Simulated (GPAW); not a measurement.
# KI (Fm-3m): how ε∞ follows the gap

The empty bands of KI (Fm-3m) are shifted up rigidly by Δ, and ε∞ is computed for each shift.

It takes space group Fm-3m (No. 225, cubic). Conventional cell: a = 7.066 Å, b = 7.066 Å, c = 7.066 Å, α = 90.00°, β = 90.00°, γ = 90.00°. I on site b is surrounded by 6 K at 3.53 Å. Around K on site a lie 6 I at 3.53 Å.

Method: GPAW 26.7.0, PBE, RPA, k-mesh 9×9×9, local fields up to 50 eV, Lorentzian half width 0.15 eV.

Launch of the response step: `OMP_NUM_THREADS=1 python df.py`. The series took 10.4 min in all, its band step included, on 1 thread of Arm Neoverse N1 (shared host).

```
Δ (eV)     ε∞
  0.00  2.616
  0.40  2.547
  0.80      ?
  1.20  2.427
  1.60  2.374
  2.00  2.326
```

With one effective transition at E₀ and fixed dipole strength, ε∞ − 1 = A/(E₀ + Δ), so 1/(ε∞ − 1) is linear in Δ.

Working, on the rows shown:

| x = Δ (eV) | y = 1/(ε∞ − 1) |
| --- | --- |
| 0 | 0.618812 |
| 0.4 | 0.646412 |
| 1.2 | 0.700771 |
| 1.6 | 0.727802 |
| 2 | 0.754148 |

Means: x̄ = 1.04, ȳ = 0.68959. Σ(x − x̄)(y − ȳ) = 0.1864, Σ(x − x̄)² = 2.752. Slope = 0.1864 / 2.752 = 0.06773; intercept = ȳ − slope · x̄ = 0.61914. Turned back into ε∞, the line misses the rows shown by at most 0.00087.

Q: Predict the last column of the withheld row from the fit.

A: At x = 0.8 the line gives y = 0.67333, that is 2.485. The run gave 2.484, so the interpolation is off by 0.0012, 0.4 % of the range in the table.

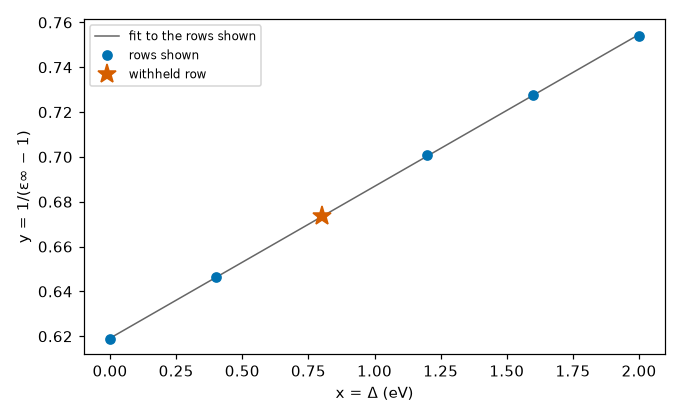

Refitted with all rows, the slope is 0.0677 and the intercept 0.61927. These give E₀ = intercept/slope = 9.1 eV, far above the least direct gap of 3.98 eV: most of the screening comes from transitions well over the edge. Over the first step ε∞ falls by 7 % per eV. Excitons are left out; PBE gaps are as a rule too small. The values come from a sum over the points of one k-mesh and carry its error, which grows as the direct gap shrinks. Spin-orbit coupling is left out.

[Logs are printed without paths, hosts, clocks, repeated set-up lines and the standing remarks that a program may print on its own settings, such as how far it seeks lower states.]
